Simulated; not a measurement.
# CHNa (triplet): wave-function methods side by side at scale of all distances = 2.406, cc-pVDZ, part 2 of 2

Gaussian basis; cc-pVDZ, core rule «outside noble gas», up to 6 orbitals frozen. The steps go on from the part before.

**9. CASSCF and MRCISD+Q, 4 electrons in 4 orbitals**

File in.yaml:

```yaml
crystal:
  periodic: [false, false, false]
  atoms:
    - {symbol: C, position_ang: [0.000000, 0.000000, 0.872745]}
    - {symbol: Na, position_ang: [0.000000, 0.000000, -4.396924]}
    - {symbol: H, position_ang: [0.000000, 0.000000, 3.524179]}
basis:
  gaussian: {orbitals: cc-pVDZ}
magnetization: {spin_polarized: false, initial_magnetization: 2}
correlation: {method: fic_mrcisd_q, electrons: outside_noble_gas, active_space: {window: {electrons: 4, orbitals: 4}}}
```

The run is started by

```console
$ dft run in.yaml --threads 1 --pin off --events-out ev --progress --plain --max-ram 2393MiB
```

Log:

```text
Functional definition: HF
  name "HF"
  cite "Fock, Z. Phys. 61, 126 (1930) doi:10.1007/BF01340294"
  parent pbe
  exchange = exact_x
  correlation = 0
344 factors; integrals over basis functions are off by at most 6.5e-4 eV
mean field evaluation 1: about -5439.3559 eV, gradient 9.0e0 eV
mean field evaluation 2: about -5439.3570 eV, gradient 9.0e0 eV
mean field evaluation 4: about -5439.4002 eV, gradient 1.1e1 eV
mean field evaluation 8: about -5439.6283 eV, gradient 8.5e0 eV
mean field evaluation 16: about -5440.3271 eV, gradient 1.7e-5 eV
mean field evaluation 32: about -5440.0525 eV, gradient 3.8e-2 eV
mean field evaluation 64: about -5440.7956 eV, gradient 9.7e-6 eV
mean field evaluation 96: about -5440.8004 eV, gradient 3.1e-1 eV
mean field evaluation 128: about -5439.6384 eV, gradient 3.1e0 eV
mean field evaluation 160: about -5439.5965 eV, gradient 5.4e0 eV
mean field evaluation 192: about -5439.6417 eV, gradient 1.5e-5 eV
mean field evaluation 224: about -5430.0172 eV, gradient 1.6e1 eV
mean field -5440.86057071 eV, -199.9479380259 hartree, gradient 1.8e-6 eV, S^2 2.000000; 18 other end points of the search recorded, 0 dependent functions left out
[... 1 line left out ...]
state -5443.33049318 eV, -200.0387060026 hartree
contracted CI cycle   1: correlation 0.00000000 eV, 0.0000000000 hartree, residual 1.04e1 eV
contracted CI cycle   2: correlation -2.03733087 eV, -0.0748705284 hartree, residual 1.65e0 eV
contracted CI cycle   3: correlation -2.11255767 eV, -0.0776350625 hartree, residual 5.06e-1 eV
contracted CI cycle   4: correlation -2.11825598 eV, -0.0778444715 hartree, residual 1.27e-1 eV
contracted CI cycle   5: correlation -2.11860253 eV, -0.0778572069 hartree, residual 3.32e-2 eV
contracted CI cycle   6: correlation -2.11862582 eV, -0.0778580629 hartree, residual 1.10e-2 eV
contracted CI cycle   7: correlation -2.11862940 eV, -0.0778581945 hartree, residual 5.58e-3 eV
contracted CI cycle   8: correlation -2.11863074 eV, -0.0778582438 hartree, residual 3.51e-3 eV
contracted CI cycle   9: correlation -2.11863113 eV, -0.0778582578 hartree, residual 1.93e-3 eV
contracted CI cycle  10: correlation -2.11863123 eV, -0.0778582618 hartree, residual 8.86e-4 eV
state -5443.33049318 eV, -200.0387060026 hartree; corrected -5445.55631057 eV, -200.1205032827 hartree
state -5441.39467202 eV, -199.9675658870 hartree
contracted CI cycle   1: correlation 0.00000000 eV, 0.0000000000 hartree, residual 9.99e0 eV
contracted CI cycle   2: correlation -1.84407749 eV, -0.0677685978 hartree, residual 2.36e0 eV
contracted CI cycle   3: correlation -1.98647033 eV, -0.0730014382 hartree, residual 1.21e0 eV
contracted CI cycle   4: correlation -2.04761739 eV, -0.0752485512 hartree, residual 1.20e0 eV
contracted CI cycle   5: correlation -2.12816815 eV, -0.0782087372 hartree, residual 1.23e0 eV
contracted CI cycle   6: correlation -2.18969638 eV, -0.0804698576 hartree, residual 8.53e-1 eV
contracted CI cycle   7: correlation -2.21506277 eV, -0.0814020554 hartree, residual 5.24e-1 eV
contracted CI cycle   8: correlation -2.22212959 eV, -0.0816617561 hartree, residual 2.52e-1 eV
contracted CI cycle   9: correlation -2.22351219 eV, -0.0817125658 hartree, residual 9.72e-2 eV
contracted CI cycle  10: correlation -2.22374100 eV, -0.0817209746 hartree, residual 4.69e-2 eV
contracted CI cycle  11: correlation -2.22381292 eV, -0.0817236173 hartree, residual 3.11e-2 eV
contracted CI cycle  12: correlation -2.22385260 eV, -0.0817250758 hartree, residual 2.37e-2 eV
contracted CI cycle  13: correlation -2.22388594 eV, -0.0817263011 hartree, residual 2.85e-2 eV
contracted CI cycle  14: correlation -2.22393521 eV, -0.0817281116 hartree, residual 3.34e-2 eV
contracted CI cycle  15: correlation -2.22400815 eV, -0.0817307919 hartree, residual 4.21e-2 eV
contracted CI cycle  16: correlation -2.22414668 eV, -0.0817358830 hartree, residual 7.02e-2 eV
contracted CI cycle  17: correlation -2.22489927 eV, -0.0817635401 hartree, residual 1.73e-1 eV
[... 249 lines left out ...]
contracted CI cycle 267: correlation -2.22332555 eV, -0.0817057069 hartree, residual 2.47e-2 eV
contracted CI cycle 268: correlation -2.22337253 eV, -0.0817074333 hartree, residual 3.06e-2 eV
contracted CI cycle 269: correlation -2.22344958 eV, -0.0817102650 hartree, residual 4.14e-2 eV
contracted CI cycle 270: correlation -2.22361881 eV, -0.0817164842 hartree, residual 6.21e-2 eV
contracted CI cycle 271: correlation -2.22287028 eV, -0.0816889760 hartree, residual 8.30e-2 eV
contracted CI cycle 272: correlation -2.22301335 eV, -0.0816942339 hartree, residual 3.57e-2 eV
contracted CI cycle 273: correlation -2.22306035 eV, -0.0816959609 hartree, residual 2.50e-2 eV
contracted CI cycle 274: correlation -2.22308251 eV, -0.0816967755 hartree, residual 1.65e-2 eV
contracted CI cycle 275: correlation -2.22309235 eV, -0.0816971369 hartree, residual 1.14e-2 eV
contracted CI cycle 276: correlation -2.22309728 eV, -0.0816973182 hartree, residual 8.32e-3 eV
contracted CI cycle 277: correlation -2.22310068 eV, -0.0816974432 hartree, residual 7.30e-3 eV
contracted CI cycle 278: correlation -2.22310329 eV, -0.0816975391 hartree, residual 6.57e-3 eV
contracted CI cycle 279: correlation -2.22310527 eV, -0.0816976117 hartree, residual 5.49e-3 eV
contracted CI cycle 280: correlation -2.22310684 eV, -0.0816976694 hartree, residual 5.47e-3 eV
contracted CI cycle 281: correlation -2.22310850 eV, -0.0816977307 hartree, residual 5.61e-3 eV
contracted CI cycle 282: correlation -2.22311026 eV, -0.0816977953 hartree, residual 5.88e-3 eV
contracted CI cycle 283: correlation -2.22311221 eV, -0.0816978670 hartree, residual 6.00e-3 eV
contracted CI cycle 284: correlation -2.22311405 eV, -0.0816979345 hartree, residual 5.69e-3 eV
contracted CI cycle 285: correlation -2.22311589 eV, -0.0816980020 hartree, residual 6.24e-3 eV
contracted CI cycle 286: correlation -2.22311837 eV, -0.0816980932 hartree, residual 6.99e-3 eV
contracted CI cycle 287: correlation -2.22312145 eV, -0.0816982062 hartree, residual 8.16e-3 eV
contracted CI cycle 288: correlation -2.22312648 eV, -0.0816983911 hartree, residual 1.15e-2 eV
contracted CI cycle 289: correlation -2.22313995 eV, -0.0816988864 hartree, residual 2.25e-2 eV
contracted CI cycle 290: correlation -2.22343046 eV, -0.0817095622 hartree, residual 2.30e-1 eV
contracted CI cycle 291: correlation -2.22306191 eV, -0.0816960182 hartree, residual 2.75e-2 eV
contracted CI cycle 292: correlation -2.22307862 eV, -0.0816966325 hartree, residual 1.13e-2 eV
contracted CI cycle 293: correlation -2.22308241 eV, -0.0816967719 hartree, residual 6.54e-3 eV
contracted CI cycle 294: correlation -2.22308386 eV, -0.0816968249 hartree, residual 4.07e-3 eV
contracted CI cycle 295: correlation -2.22308449 eV, -0.0816968481 hartree, residual 2.86e-3 eV
contracted CI cycle 296: correlation -2.22308480 eV, -0.0816968596 hartree, residual 2.02e-3 eV
contracted CI cycle 297: correlation -2.22308499 eV, -0.0816968667 hartree, residual 1.78e-3 eV
contracted CI cycle 298: correlation -2.22308516 eV, -0.0816968726 hartree, residual 1.66e-3 eV
contracted CI cycle 299: correlation -2.22308531 eV, -0.0816968782 hartree, residual 1.74e-3 eV
contracted CI cycle 300: correlation -2.22308546 eV, -0.0816968837 hartree, residual 1.57e-3 eV
state -5441.39467202 eV, -199.9675658870 hartree; corrected -5444.48529248 eV, -200.0811440941 hartree
state -5443.33049318 eV, -200.0387060026 hartree; corrected -5445.55631057 eV, -200.1205032827 hartree
state -5443.22608482 eV, -200.0348690659 hartree
contracted CI cycle   1: correlation 0.00000000 eV, 0.0000000000 hartree, residual 1.03e1 eV
contracted CI cycle   2: correlation -2.02419778 eV, -0.0743878963 hartree, residual 1.62e0 eV
contracted CI cycle   3: correlation -2.09772107 eV, -0.0770898273 hartree, residual 5.13e-1 eV
contracted CI cycle   4: correlation -2.10363237 eV, -0.0773070636 hartree, residual 1.52e-1 eV
contracted CI cycle   5: correlation -2.10422541 eV, -0.0773288574 hartree, residual 5.05e-2 eV
contracted CI cycle   6: correlation -2.10435225 eV, -0.0773335188 hartree, residual 3.63e-2 eV
contracted CI cycle   7: correlation -2.10440914 eV, -0.0773356093 hartree, residual 2.21e-2 eV
contracted CI cycle   8: correlation -2.10442212 eV, -0.0773360865 hartree, residual 6.62e-3 eV
contracted CI cycle   9: correlation -2.10442317 eV, -0.0773361251 hartree, residual 2.11e-3 eV
contracted CI cycle  10: correlation -2.10442328 eV, -0.0773361290 hartree, residual 7.93e-4 eV
state -5443.22608482 eV, -200.0348690659 hartree; corrected -5445.43667426 eV, -200.1161067293 hartree
state -5443.33049318 eV, -200.0387060026 hartree; corrected -5445.55631057 eV, -200.1205032827 hartree
the orbitals are reached from a further start. From the first start the search ends at -5441.39440440 eV, -199.9675560522 hartree
Total energy: -5445.55631057 eV, -200.1205032827 hartree
```

It took 6.5 s on 1 thread of Arm Neoverse V2, shared host.

From the report: 18 determinants; active occupations 1.32, 1.00, 1.00, 0.68.

**10. CASSCF and NEVPT2, 4 electrons in 4 orbitals**

in.yaml: that of step 9 with these lines changed.

```diff
@@ -9,2 +9,2 @@
 magnetization: {spin_polarized: false, initial_magnetization: 2}
-correlation: {method: fic_mrcisd_q, electrons: outside_noble_gas, active_space: {window: {electrons: 4, orbitals: 4}}}
+correlation: {method: sc_nevpt2, electrons: outside_noble_gas, active_space: {window: {electrons: 4, orbitals: 4}}}
```

Launched as before.

Log (excerpt; [...] marks lines left out):

```text
Functional definition: HF
  name "HF"
  cite "Fock, Z. Phys. 61, 126 (1930) doi:10.1007/BF01340294"
  parent pbe
[...]
344 factors; integrals over basis functions are off by at most 6.5e-4 eV
[...]
mean field -5440.86057071 eV, -199.9479380259 hartree, gradient 1.8e-6 eV, S^2 2.000000; 18 other end points of the search recorded, 0 dependent functions left out
reference -5440.86057071 eV, -199.9479380259 hartree; 10, 8 occupied and 27, 29 virtual orbitals, 344 factors
state -5443.33049318 eV, -200.0387060026 hartree
state -5443.33049318 eV, -200.0387060026 hartree; corrected -5444.90032470 eV, -200.0963962466 hartree
state -5441.39467202 eV, -199.9675658870 hartree
state -5441.39467202 eV, -199.9675658870 hartree; corrected -5442.76500311 eV, -200.0179246257 hartree
state -5443.33049318 eV, -200.0387060026 hartree; corrected -5444.90032470 eV, -200.0963962466 hartree
state -5443.22608482 eV, -200.0348690659 hartree
state -5443.22608482 eV, -200.0348690659 hartree; corrected -5444.78542545 eV, -200.0921737771 hartree
state -5443.33049318 eV, -200.0387060026 hartree; corrected -5444.90032470 eV, -200.0963962466 hartree
the orbitals are reached from a further start. From the first start the search ends at -5441.39440440 eV, -199.9675560522 hartree
Total energy: -5444.90032470 eV, -200.0963962466 hartree
```

It took 3.9 s on 1 thread of Arm Neoverse V2, shared host.

From the report: 18 determinants; active occupations 1.32, 1.00, 1.00, 0.68.

**11. Full CI**

in.yaml: that of step 10 with these lines changed.

```diff
@@ -9,2 +9,2 @@
 magnetization: {spin_polarized: false, initial_magnetization: 2}
-correlation: {method: sc_nevpt2, electrons: outside_noble_gas, active_space: {window: {electrons: 4, orbitals: 4}}}
+correlation: {method: fci, electrons: outside_noble_gas}
```

The command is unchanged.

Log (excerpt; [...] marks lines left out):

```text
Functional definition: HF
  name "HF"
  cite "Fock, Z. Phys. 61, 126 (1930) doi:10.1007/BF01340294"
  parent pbe
[...]
631 factors; integrals over basis functions are off by at most 1.3e-7 eV
[...]
mean field -5440.86060524 eV, -199.9479392949 hartree, gradient 1.9e-6 eV, S^2 2.000000; 18 other end points of the search recorded, 0 dependent functions left out
[...]
determinant -5440.86060524 eV, -199.9479392949 hartree, with singles and doubles -5443.62197949 eV, -200.0494179269 hartree
determinant -5440.79569738 eV, -199.9455539748 hartree, with singles and doubles -5443.57967916 eV, -200.0478634183 hartree
determinant -5440.32713758 eV, -199.9283347200 hartree, with singles and doubles -5444.43325352 eV, -200.0792316974 hartree
determinant -5440.05249787 eV, -199.9182418967 hartree, with singles and doubles -5445.09158297 eV, -200.1034248587 hartree
[...]
determinant -5440.79569738 eV, -199.9455539748 hartree, with singles and doubles -5443.59748429 eV, -200.0485177446 hartree
determinant -5440.32713758 eV, -199.9283347200 hartree, with singles and doubles -5444.45004894 eV, -200.0798489176 hartree
determinant -5440.05249787 eV, -199.9182418967 hartree, with singles and doubles -5445.29132288 eV, -200.1107651648 hartree
unrestricted determinant -5443.34601701 eV, -200.0392764928 hartree, S^2 2.9677
6 core orbitals not correlated: weight in the atoms' cores, before any rotation towards them, 1.000 or more for the frozen orbitals, at most 0.000 for the correlated occupied ones
reference -5440.86060524 eV, -199.9479392949 hartree; 4, 2 occupied and 27, 29 virtual orbitals, 631 factors
state -5445.50551873 eV, -200.1186367170 hartree
6 core orbitals not correlated: weight in the atoms' cores, before any rotation towards them, 1.000 or more for the frozen orbitals, at most 0.000 for the correlated occupied ones
state -5445.50598334 eV, -200.1186537913 hartree
Total energy: -5445.50598334 eV, -200.1186537913 hartree
```

It took 3.5 min on 1 thread of Arm Neoverse V2, shared host; peak memory 0.72 GiB.

From the report: 5,050,836 determinants, symmetry B1.

**12. Natural occupations**

Natural occupations of the FCI state about the gap (report; correlated orbitals 1 to 10): 1.929, 1.346, 1.000, 0.991, 0.646, 0.046, 0.009, 0.006, 0.006, 0.005. The count of effectively unpaired electrons, Σ n²(2 − n)², is 3.57; a single determinant of this spin has 2.

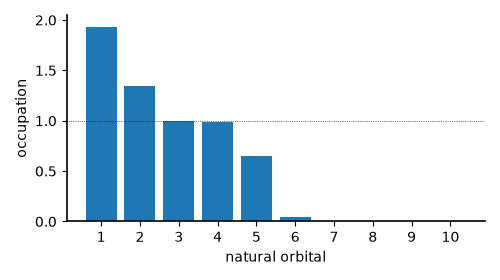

Natural occupations of the FCI state.

**13. All levels against the top one**

The yardstick is full CI for this spin, exact in this basis with these frozen cores. Rows without a time are mean-field rows or come out of runs for another level: lower rungs of the coupled-cluster runs, CASSCF and MRCISD of the multireference runs, or the Hartree-Fock search. The times of RCCSD(T), UCCSD(T) include forces.

Differences are taken before rounding.

```
       method  energy from the lowest ROHF (kJ/mol)  from FCI (kJ/mol)     time
          UHF                               -239.8             +208.4         
         RMP2                               -229.1             +219.1         
         UMP2                               -378.6              +69.7         
         CISD                               -338.4             +109.8    1.5 s
        RCCSD                               -427.5              +20.7         
        UCCSD                               -437.2              +11.0         
     RCCSD(T)                               -445.1               +3.1    7.5 s
     UCCSD(T)                               -440.8               +7.4      8 s
      BCCD(T)                               -440.8               +7.4      7 s
       RCCSDT                               -447.6               +0.7         
       UCCSDT                               -447.7               +0.5         
    RCCSDT(Q)                               -448.3               -0.1     21 s
    UCCSDT(Q)                               -448.3               -0.1     22 s
  CASSCF pair                               -238.3             +209.9         
  NEVPT2 pair                               -389.8              +58.4    3.9 s
  MRCISD pair                               -442.7               +5.5         
MRCISD+Q pair                               -453.1               -4.9    6.5 s
          FCI                               -448.2                  0  3.5 min
```

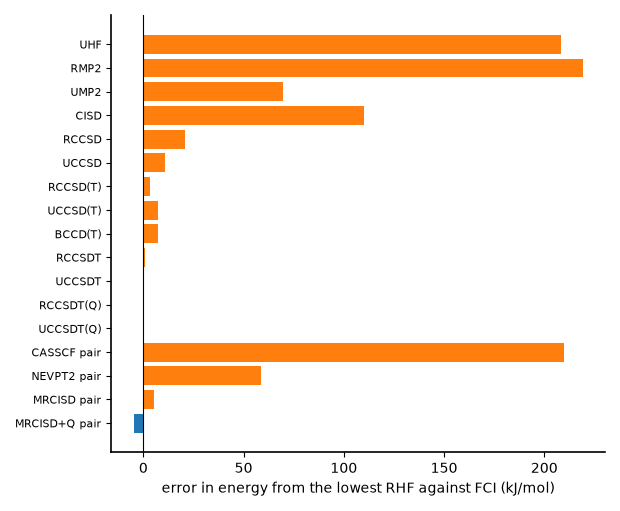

Error of each method against FCI.

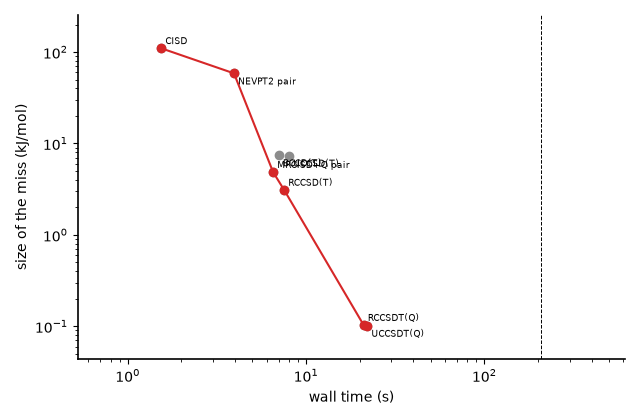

Miss against cost. Red marks the levels that no quicker level drawn beats (of those quicker than the yardstick), and the dashed line is the time of FCI. Times are from a shared host.

Left out of the table: ROHF (another determinant or state than the rows shown).

The program flags RCCSD(T), BCCD(T), RCCSDT(Q) as in doubt (see the logs), so those rows may rest on another solution.

**14. Summary of results**

What follows sums up all 2 parts.

| quantity | value |
| --- | --- |
| FCI from the ROHF energy | -4.6454 eV |
| RMP2 from FCI | +219.1 kJ/mol |
| UMP2 from FCI | +69.7 kJ/mol |
| RCCSD from FCI | +20.7 kJ/mol |
| RCCSD(T) from FCI | +3.1 kJ/mol |
| UCCSD(T) from FCI | +7.4 kJ/mol |
| RCCSDT(Q) from FCI | -0.1 kJ/mol |
| UCCSDT(Q) from FCI | -0.1 kJ/mol |
| NEVPT2 pair from FCI | +58.4 kJ/mol |
| MRCISD+Q pair from FCI | -4.9 kJ/mol |
| levels within 1 kcal/mol (43 meV) | RCCSD(T), RCCSDT, UCCSDT, RCCSDT(Q), UCCSDT(Q) |
| T1 diagnostic | 0.225 |
| effectively unpaired electrons | 3.57 |

What this shows: RCCSD(T) lands +3.1 kJ/mol from the yardstick (0.7 % of the correlation energy). CCSD(T) misses by +3.1 kJ/mol on the restricted determinant and by +7.4 kJ/mol on the unrestricted one; the two need not hold the same state or core. MRCISD+Q pair falls below full CI: the +Q correction isn't variational, and the cores differ from full CI's. With 3.6 effectively unpaired electrons against 2 the state is strongly multireference. Coupled cluster on one determinant still stays close here. Of the multireference levels listed MRCISD+Q pair comes nearest in total energy (-4.9 kJ/mol), which doesn't show that its space is the better one. Coupled cluster took another determinant than the lowest Hartree-Fock one. These misses are within one basis, not against nature; the frozen cores of restricted and unrestricted runs differ, which can shift their rows.

Levels on UHF freeze UHF's core orbitals, full CI those of ROHF, so the U rows can settle a little off it for that reason alone.

With open shells the CI space here admits some higher excitations, so it is larger than plain CISD.

For cost: UCCSDT(Q) gets within 0.1 kJ/mol in 22 s, where FCI took 3.5 min; the quickest level in the cost chart, CISD, takes 1.5 s and misses by 109.8 kJ/mol.
